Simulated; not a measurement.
# Ti20Cl: the cost of one run

Program: an electronic-structure code. Level of theory: DFT PBE, scalar-relativistic, plane waves, PAW. These are calculated values, not measurements.

## Step 1: The structure to begin with

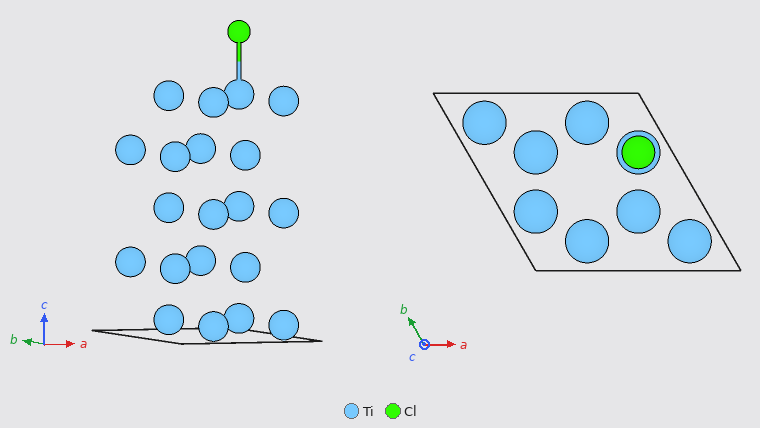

The starting structure, seen from the side (left, normal up) and from above (right) (titanium blue, chlorine green; 1×1 surface cells, with atoms on the cell's edges repeated; the outline under the slab is one cell, and the vacuum is left out).

As a file:

```
CELL_PARAMETERS angstrom
5.90000 0.00000 0.00000
-2.95000 5.10955 0.00000
0.00000 0.00000 31.99200
ATOMIC_POSITIONS crystal
Ti 0.33333 0.16667 0.31258
Ti 0.33333 0.66667 0.31258
Ti 0.83333 0.16667 0.31258
Ti 0.83333 0.66667 0.31258
Ti 0.16667 0.33333 0.38582
Ti 0.16667 0.83333 0.38582
Ti 0.66667 0.33333 0.38582
Ti 0.66667 0.83333 0.38582
Ti 0.33333 0.16667 0.45905
Ti 0.33333 0.66667 0.45905
Ti 0.83333 0.16667 0.45905
Ti 0.83333 0.66667 0.45905
Ti 0.16667 0.33333 0.53229
Ti 0.16667 0.83333 0.53229
Ti 0.66667 0.33333 0.53229
Ti 0.66667 0.83333 0.53229
Ti 0.33333 0.16667 0.60553
Ti 0.33333 0.66667 0.60553
Ti 0.83333 0.16667 0.60553
Ti 0.83333 0.66667 0.60553
Cl 0.83333 0.66667 0.68742
```

Slab cut from the bulk at the bulk's listed lattice constants, lower half held.

## Step 2: Relaxing the atoms

The input, input.yaml:

```yaml
crystal:
  lattice:
    - [5.89999572, 0.0, 0.0]
    - [-2.94999786, 5.10954618, 0.0]
    - [0.0, 0.0, 31.991999809]
  atoms:
    - { symbol: Ti, position: [0.333333335, 0.166666665, 0.3125781464] }
    - { symbol: Ti, position: [0.333333335, 0.666666665, 0.3125781464] }
    - { symbol: Ti, position: [0.833333335, 0.166666665, 0.3125781464] }
    - { symbol: Ti, position: [0.833333335, 0.666666665, 0.3125781464] }
    - { symbol: Ti, position: [0.166666665, 0.333333335, 0.3858152046] }
    - { symbol: Ti, position: [0.166666665, 0.833333335, 0.3858152046] }
    - { symbol: Ti, position: [0.666666665, 0.333333335, 0.3858152046] }
    - { symbol: Ti, position: [0.666666665, 0.833333335, 0.3858152046] }
    - { symbol: Ti, position: [0.333333335, 0.166666665, 0.4590522628] }
    - { symbol: Ti, position: [0.333333335, 0.666666665, 0.4590522628] }
    - { symbol: Ti, position: [0.833333335, 0.166666665, 0.4590522628] }
    - { symbol: Ti, position: [0.833333335, 0.666666665, 0.4590522628] }
    - { symbol: Ti, position: [0.166666665, 0.333333335, 0.532289321] }
    - { symbol: Ti, position: [0.166666665, 0.833333335, 0.532289321] }
    - { symbol: Ti, position: [0.666666665, 0.333333335, 0.532289321] }
    - { symbol: Ti, position: [0.666666665, 0.833333335, 0.532289321] }
    - { symbol: Ti, position: [0.333333335, 0.166666665, 0.6055263792] }
    - { symbol: Ti, position: [0.333333335, 0.666666665, 0.6055263792] }
    - { symbol: Ti, position: [0.833333335, 0.166666665, 0.6055263792] }
    - { symbol: Ti, position: [0.833333335, 0.666666665, 0.6055263792] }
    - { symbol: Cl, position: [0.833333335, 0.666666665, 0.6874218536], spin: 1.0 }
basis:
  ecutwfc: 420.0
  fft_grid_basis: typed
kpoints:
  mp_grid: { grid: [6, 6, 1] }
hamiltonian:
  xc: pbe
  pseudopotentials: { kind: paw }
scf:
  occupations: { method: gaussian, width: 0.1 }
output:
  forces: true
  eigenvalues: true
  populations: true
efield:
  axis: 3
  dipole_correction: true
  ramp_width: 0.04
magnetization:
  spin_polarized: true
relax:
  adjacent_minimum: "off"
  f_tol: 0.04
  max_steps: 40
  constraints: [{ sites: [0, 1, 2, 3, 4, 5, 6, 7] }]
```

Command:

```bash
dft run input.yaml --threads 4 --pin off --max-ram 8847MiB --backend cpu --events-out ev --progress --plain --runs-dir out
```

**Question.** How long does this run take on 4 threads of Intel Xeon Platinum 8259CL at 2.50GHz (Skylake/Cascade Lake), shared host, and how much memory does it need?

About 34 min, with a peak of 5.5 GiB.
